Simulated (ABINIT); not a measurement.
# Beyond one shot: BaF2 (Frankdicksonite), part 3 of 3

Aim: iterate the self-energy on BaF2 (Frankdicksonite) and follow the gap from cycle to cycle.

ABINIT 10.8.3; LDA and many-body steps on it, plane waves. Known limits of the many-body steps: not at the basis limit; no spin-orbit coupling.

So far. Step 10 (evGW, cycle 1): Against G0W0 in ABINIT (4×4×4 mesh, 67 bands, screening to 106.1 eV, Godby-Needs plasmon pole), the gap moves by +1.343 eV. Step 13 (evGW, cycle 2): Against the cycle before, the gap moves by +0.111 eV.

## 15. Screening, 4×4×4 mesh, 67 bands, screening to 106.1 eV

This step: RPA screening on LDA from quasiparticle energies, plane waves, norm-conserving pseudopotentials.

Contents of run.abi:

```
acell 3*1.0 Angstrom
rprim 
  0.000000000000 3.100050000000 3.100050000000
  3.100050000000 0.000000000000 3.100050000000
  3.100050000000 3.100050000000 0.000000000000
ntypat 2
znucl 56 9
natom 3
typat 1 2 2
xred 
  0.000000000000 0.000000000000 0.000000000000
  0.250000000000 0.250000000000 0.250000000000
  0.750000000000 0.750000000000 0.750000000000
pp_dirpath "pseudos"
pseudos "Ba.upf, F.upf"
ecut 36
ngkpt 4 4 4
nshiftk 1
shiftk 0 0 0
kptopt 1
chksymbreak 0
istwfk *1
occopt 1
irdwfk 1
optdriver 3
nband 67
ecuteps 3.9
inclvkb 2
awtr 1
symchi 1
irdqps 1
gwcalctyp 10
nqptdm 7
qptdm 
  0.2500000000 0.0000000000 0.0000000000
  0.5000000000 0.0000000000 0.0000000000
  0.2500000000 0.2500000000 0.0000000000
  0.5000000000 0.2500000000 0.0000000000
  -0.2500000000 0.2500000000 0.0000000000
  0.5000000000 0.5000000000 0.0000000000
  -0.2500000000 0.5000000000 0.2500000000
indata_prefix "in"
outdata_prefix "out"
tmpdata_prefix "tmp"
```

Contents of mrgscr.stdin:

```
2
merged
q0_SCR
out_SCR
1
```

Run with:

```
$ OMP_NUM_THREADS=1 mpirun -n 4 abinit run.abi > log; mrgscr < mrgscr.stdin
```

Numbers of over 12 decimals in the logs are rounded to 6 here.

The program printed:

```text
.Version 10.8.3 of ABINIT. v10.8.2 released Aug 2026.

 Symmetries : space group Fm -3 m (#225); Bravais cF (face-center cubic)
[... echo of the input left out ...]
== DATASET  1 ==================================================================
-   mpi_nproc: 4, omp_nthreads: 1 (-1 if OMP is not activated)

--- !DatasetInfo
iteration_state: {dtset: 1, }
dimensions: {natom: 3, nkpt: 8, mband: 67, nsppol: 1, nspinor: 1, nspden: 1, mpw: 4184, }
cutoff_energies: {ecut:  36.0, pawecutdg:  -1.0, }
[...]
q-point number  1        q = ( 0.250000, 0.000000, 0.000000) [r.l.u.]
--------------------------------------------------------------------------------
[... chi0 elements left out ...]
  Average fulfillment of the sum rule on Im[epsilon] for q-point    2 :     80.22  [%]

--------------------------------------------------------------------------------
  q-point number  2        q = ( 0.500000, 0.000000, 0.000000) [r.l.u.]
--------------------------------------------------------------------------------
[... chi0 elements left out ...]
  Average fulfillment of the sum rule on Im[epsilon] for q-point    3 :     70.53  [%]

 [... 5 further q-points ...]
```

Wall time 12 s (4 MPI ranks of Arm Neoverse V2, shared host); peak memory 0.72 GiB.

Numbers from this step:

```
plasma frequency                    : 23.57 eV
plane waves in the screening matrix : 169
```

This screening reads the quasiparticle levels of the cycle before.

## 16. evGW, cycle 3

This step: evGW on LDA, plane waves, norm-conserving pseudopotentials.

Edit run.abi of step 15 so:

```diff
@@ -24,12 +24,10 @@
 irdwfk 1
-optdriver 3
+optdriver 4
 nband 67
-ecuteps 3.9
-inclvkb 2
-awtr 1
-symchi 1
-irdqps 1
 gwcalctyp 10
-nqptdm 7
-qptdm 
+ecutsigx 36
+symsigma 1
+nkptgw 8
+kptgw 
+  0.0000000000 0.0000000000 0.0000000000
   0.2500000000 0.0000000000 0.0000000000
@@ -41,2 +39,15 @@
   -0.2500000000 0.5000000000 0.2500000000
+bdgw 
+  4 18
+  4 18
+  4 18
+  4 18
+  4 18
+  4 18
+  4 18
+  4 18
+ecuteps 3.9
+irdscr 1
+ppmodel 1
+irdqps 1
 indata_prefix "in"
```

Run with:

```
$ OMP_NUM_THREADS=1 mpirun -n 4 abinit run.abi > log
```

The program printed:

```text
.Version 10.8.3 of ABINIT. v10.8.2 released Aug 2026.

 Symmetries : space group Fm -3 m (#225); Bravais cF (face-center cubic)
[... echo of the input left out ...]
== DATASET  1 ==================================================================
-   mpi_nproc: 4, omp_nthreads: 1 (-1 if OMP is not activated)

--- !DatasetInfo
iteration_state: {dtset: 1, }
dimensions: {natom: 3, nkpt: 8, mband: 67, nsppol: 1, nspinor: 1, nspden: 1, mpw: 4184, }
cutoff_energies: {ecut:  36.0, pawecutdg:  -1.0, }
[...]
.  kptgw no:  3; Maximum DeltaE = (  -0.006   0.000) for band index:  4
[...]
.  kptgw no:  7; Maximum DeltaE = (  -0.004   0.000) for band index:  4
.  kptgw no:  8; Maximum DeltaE = (  -0.006   0.001) for band index:  4

== END DATASET(S) ==============================================================
================================================================================

 -outvars: echo values of variables after computation  --------
           etotal      0.0000000000E+00
            nband          67
             nkpt           8
          spgroup         225
 [... the other variables as echoed above ...]

 Calculation completed.
```

Run time: 63 s. Hardware: 4 MPI ranks; peak memory 1.4 GiB; 4.2 min of CPU time.

This step gave:

| Quantity | Value |
| --- | --- |
| quasiparticle gap on the mesh | 11.10 eV |
| gap of the density functional on the mesh | 6.433 eV |
| k of the valence top | -0.25, 0.25, 0 |
| k of the conduction bottom | 0, 0, 0 |
| least direct quasiparticle gap on the computed points | 11.23 eV |

Against the cycle before, the gap moves by +0.013 eV.

## 17. Screening, 4×4×4 mesh, 67 bands, screening to 106.1 eV

This step: RPA screening on LDA, plane waves, norm-conserving pseudopotentials.

Contents of run.abi:

```
acell 3*1.0 Angstrom
rprim 
  0.000000000000 3.100050000000 3.100050000000
  3.100050000000 0.000000000000 3.100050000000
  3.100050000000 3.100050000000 0.000000000000
ntypat 2
znucl 56 9
natom 3
typat 1 2 2
xred 
  0.000000000000 0.000000000000 0.000000000000
  0.250000000000 0.250000000000 0.250000000000
  0.750000000000 0.750000000000 0.750000000000
pp_dirpath "pseudos"
pseudos "Ba.upf, F.upf"
ecut 36
ngkpt 4 4 4
nshiftk 1
shiftk 0 0 0
kptopt 1
chksymbreak 0
istwfk *1
occopt 1
irdwfk 1
optdriver 3
nband 67
ecuteps 3.9
inclvkb 2
awtr 1
symchi 1
gwcalctyp 10
mbpt_sciss 4.887 eV
nqptdm 1
qptdm 
  0 0 0
indata_prefix "in"
outdata_prefix "out"
tmpdata_prefix "tmp"
```

The program printed:

```text
.Version 10.8.3 of ABINIT. v10.8.2 released Aug 2026.

 Symmetries : space group Fm -3 m (#225); Bravais cF (face-center cubic)
[... echo of the input left out ...]
== DATASET  1 ==================================================================
-   mpi_nproc: 4, omp_nthreads: 1 (-1 if OMP is not activated)

--- !DatasetInfo
iteration_state: {dtset: 1, }
dimensions: {natom: 3, nkpt: 8, mband: 67, nsppol: 1, nspinor: 1, nspden: 1, mpw: 4184, }
cutoff_energies: {ecut:  36.0, pawecutdg:  -1.0, }
[...]
[... chi0 elements left out ...]
 For q-point:  0.000010 0.000020 0.000030
  dielectric constant =   1.9742
  dielectric constant without local fields =   2.1452

  Average fulfillment of the sum rule on Im[epsilon] for q-point    1 :     61.39  [%]
[... wings left out ...]
== END DATASET(S) ==============================================================
================================================================================

 -outvars: echo values of variables after computation  --------
           etotal      0.0000000000E+00
            nband          67
             nkpt           8
          spgroup         225
 [... the other variables as echoed above ...]

 Calculation completed.
```

It took 4.5 s on 4 MPI ranks; peak memory 0.6 GiB.

This step gave:

```
ε∞ with local fields, on this mesh, along the program's q direction : 1.974
the same without local fields                                       : 2.145
plasma frequency                                                    : 23.57 eV
plane waves in the screening matrix                                 : 169
```

This screening uses the functional's bands under a rigid shift, the mean opening of the cycle before.

## 18. Screening, 4×4×4 mesh, 67 bands, screening to 106.1 eV

This step: RPA screening on LDA from quasiparticle energies, plane waves, norm-conserving pseudopotentials.

Edit run.abi of step 17 so:

```diff
@@ -30,7 +30,13 @@
 symchi 1
+irdqps 1
 gwcalctyp 10
-mbpt_sciss 4.887 eV
-nqptdm 1
+nqptdm 7
 qptdm 
-  0 0 0
+  0.2500000000 0.0000000000 0.0000000000
+  0.5000000000 0.0000000000 0.0000000000
+  0.2500000000 0.2500000000 0.0000000000
+  0.5000000000 0.2500000000 0.0000000000
+  -0.2500000000 0.2500000000 0.0000000000
+  0.5000000000 0.5000000000 0.0000000000
+  -0.2500000000 0.5000000000 0.2500000000
 indata_prefix "in"
```

mrgscr.stdin is that of step 15.

Run with:

```
$ OMP_NUM_THREADS=1 mpirun -n 4 abinit run.abi > log; mrgscr < mrgscr.stdin
```

The program printed:

```text
.Version 10.8.3 of ABINIT. v10.8.2 released Aug 2026.

 Symmetries : space group Fm -3 m (#225); Bravais cF (face-center cubic)
[... echo of the input left out ...]
== DATASET  1 ==================================================================
-   mpi_nproc: 4, omp_nthreads: 1 (-1 if OMP is not activated)

--- !DatasetInfo
iteration_state: {dtset: 1, }
dimensions: {natom: 3, nkpt: 8, mband: 67, nsppol: 1, nspinor: 1, nspden: 1, mpw: 4184, }
cutoff_energies: {ecut:  36.0, pawecutdg:  -1.0, }
[...]
q-point number  1        q = ( 0.250000, 0.000000, 0.000000) [r.l.u.]
--------------------------------------------------------------------------------
[... chi0 elements left out ...]
  Average fulfillment of the sum rule on Im[epsilon] for q-point    2 :     80.25  [%]

--------------------------------------------------------------------------------
  q-point number  2        q = ( 0.500000, 0.000000, 0.000000) [r.l.u.]
--------------------------------------------------------------------------------
[... chi0 elements left out ...]
  Average fulfillment of the sum rule on Im[epsilon] for q-point    3 :     70.55  [%]

 [... 5 further q-points ...]
```

It took 12 s on 4 MPI ranks; peak memory 0.72 GiB; 47 s of CPU time.

Numbers from this step:

```
plasma frequency                    : 23.57 eV
plane waves in the screening matrix : 169
```

This screening reads the quasiparticle levels of the cycle before.

## 19. evGW, cycle 4

This step: evGW on LDA, plane waves, norm-conserving pseudopotentials.

Edit run.abi of step 18 so:

```diff
@@ -24,12 +24,10 @@
 irdwfk 1
-optdriver 3
+optdriver 4
 nband 67
-ecuteps 3.9
-inclvkb 2
-awtr 1
-symchi 1
-irdqps 1
 gwcalctyp 10
-nqptdm 7
-qptdm 
+ecutsigx 36
+symsigma 1
+nkptgw 8
+kptgw 
+  0.0000000000 0.0000000000 0.0000000000
   0.2500000000 0.0000000000 0.0000000000
@@ -41,2 +39,15 @@
   -0.2500000000 0.5000000000 0.2500000000
+bdgw 
+  4 18
+  4 18
+  4 18
+  4 18
+  4 18
+  4 18
+  4 18
+  4 18
+ecuteps 3.9
+irdscr 1
+ppmodel 1
+irdqps 1
 indata_prefix "in"
```

Run with:

```
$ OMP_NUM_THREADS=1 mpirun -n 4 abinit run.abi > log
```

The program printed:

```text
.Version 10.8.3 of ABINIT. v10.8.2 released Aug 2026.

 Symmetries : space group Fm -3 m (#225); Bravais cF (face-center cubic)
[... echo of the input left out ...]
== DATASET  1 ==================================================================
-   mpi_nproc: 4, omp_nthreads: 1 (-1 if OMP is not activated)

--- !DatasetInfo
iteration_state: {dtset: 1, }
dimensions: {natom: 3, nkpt: 8, mband: 67, nsppol: 1, nspinor: 1, nspden: 1, mpw: 4184, }
cutoff_energies: {ecut:  36.0, pawecutdg:  -1.0, }
[...]
.  kptgw no:  3; Maximum DeltaE = (  -0.001  -0.000) for band index:  7
[...]
.  kptgw no:  7; Maximum DeltaE = (   0.000   0.000) for band index:  1
.  kptgw no:  8; Maximum DeltaE = (   0.000   0.000) for band index:  1

== END DATASET(S) ==============================================================
================================================================================

 -outvars: echo values of variables after computation  --------
           etotal      0.0000000000E+00
            nband          67
             nkpt           8
          spgroup         225
 [... the other variables as echoed above ...]

 Calculation completed.
```

The job ended after 63 s (4 MPI ranks; peak memory 1.4 GiB).

Numbers from this step:

- quasiparticle gap on the mesh: 11.11 eV
- gap of the density functional on the mesh: 6.433 eV
- k of the valence top: -0.25, 0.25, 0
- k of the conduction bottom: 0, 0, 0
- least direct quasiparticle gap on the computed points: 11.23 eV

Against the cycle before, the gap moves by +0.001 eV.

## 20. Side by side

Times are wall times on 4 MPI ranks of Arm Neoverse V2, shared host, good to a factor of about two. A run's time includes the screening step that it read.

```
           run   mesh  bands  screening cutoff (eV)  DFT gap (eV)  gap on the mesh (eV)  direct (eV)  ε∞ used  time
          G0W0  4×4×4     67                  106.1         6.433                 9.637        9.751     2.31  20 s
evGW0, cycle 1  4×4×4     67                  106.1         6.433                10.284       10.405     2.31  77 s
evGW0, cycle 2  4×4×4     67                  106.1         6.433                10.181       10.298     2.31  77 s
evGW0, cycle 3  4×4×4     67                  106.1         6.433                10.178       10.295     2.31  77 s
 evGW, cycle 1  4×4×4     67                  106.1         6.433                10.980       11.103     2.02  79 s
 evGW, cycle 2  4×4×4     67                  106.1         6.433                11.091       11.214     1.98  80 s
 evGW, cycle 3  4×4×4     67                  106.1         6.433                11.104       11.227     1.97  80 s
 evGW, cycle 4  4×4×4     67                  106.1         6.433                11.105       11.228     1.97  80 s
```

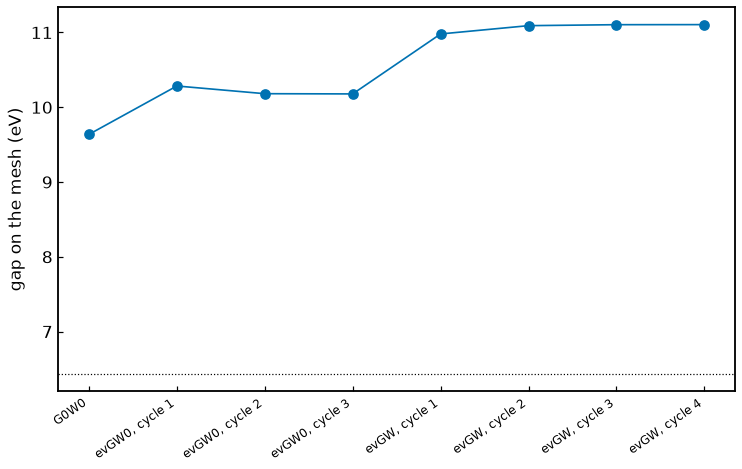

The gap through the cycles; the dotted line is the starting gap.

## 21. What came out

```json
{
 "G0W0": "9.637 eV",
 "evGW0, cycle 1": "10.284 eV",
 "evGW0, cycle 2": "10.181 eV",
 "evGW0, cycle 3": "10.178 eV",
 "evGW, cycle 1": "10.980 eV",
 "evGW, cycle 2": "11.091 eV",
 "evGW, cycle 3": "11.104 eV",
 "evGW, cycle 4": "11.105 eV",
 "known limits": "not at the basis limit; no spin-orbit coupling"
}
```

What this shows: Only the bands that the input lists are updated; the others, empty or deep, keep the functional's energies or take a rigid shift. The evGW loop starts from the last levels of evGW0, so its cycles and time come on top of those. evGW0 ends at 10.18 eV, +0.54 eV from G0W0, after 3 cycles that took 3.1 min beside the first screening; the last moved the gap by 0.003 eV. evGW ends at 11.11 eV, +1.47 eV from G0W0, after 4 cycles that took 5.3 min beside the first screening; the last moved the gap by 0.001 eV. The first cycle of evGW0 takes the full correction, without the factor Z, so it overshoots the one-shot value. Bands and cutoff are finite, so the gap is not at the basis limit. The miss can reach some tenths of an eV and take either sign; the mesh is an error of its own. In the updated screening the q = 0 part is built from Kohn-Sham bands under a rigid shift, the other q from the quasiparticle levels. The many-body steps are scalar-relativistic: spin-orbit coupling is not in them.

[Paths, hosts, dates, memory and timing lines, banners, echoed tables and standing remarks are left out of the program output.]

[Logs are printed without paths, hosts, clocks, repeated set-up lines and the standing remarks that a program may print on its own settings, such as how far it seeks lower states.]

[Runs of the session that timed out or met a known fault of the program may be left out.]

[Hosts, paths, dates, database ids (printed as entryN), source tags and the programs' standing remarks are cut or masked in the printed files.]

[G0W0 gaps are taken among the corrected bands and points alone; a level outside them can change the order at an edge.]

[Where the unnamed code stands beside ABINIT at settings called matched, ABINIT's density can come from a denser mesh and the files from another edition; pairs whose starting gaps differed by over 0.03 eV were left out, so agreement reads better than it is.]
